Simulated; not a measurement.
# Zero-field µSR signal computed for LaF₃

A positive muon was put into LaF₃ as a hydrogen nucleus and the atoms around it relaxed (PBE, 25 atoms, positive charge). The curve is the spin polarisation of such muons in a powder without a field. Only the two nearest nuclei were taken into account, and all of them at rest. The muon's own zero-point motion, large for so light a particle, is left out.

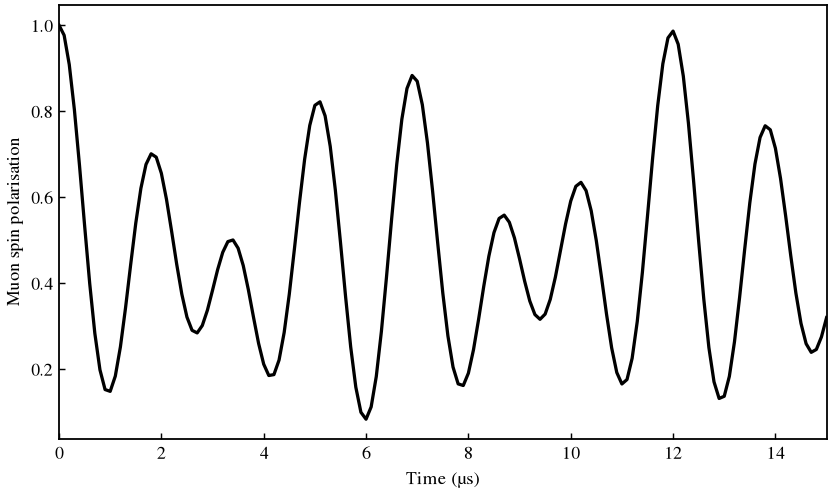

The relaxed muon sits 1.11 Å from a ¹⁹F nucleus and 1.16 Å from another. This is the F–µ–F state, in which the muon draws two fluoride ions towards itself. The polarisation falls to 0.15 at 1.0 µs and then oscillates. The scale is set by the dipolar frequency, 0.261 MHz at this distance, which goes as 1/r³; a measured signal therefore tells how far away these nuclei are. The muon was started from two positions. This one led to the lowest energy.

Wall times of the underlying runs (relaxation of atoms, PBE, La6HF18, 25 atoms, charge +1, k-mesh 2×2×2, cutoff 420 eV): 2 runs, 63 s to 2.1 min each, on 4 threads of Arm Neoverse V1, shared host.
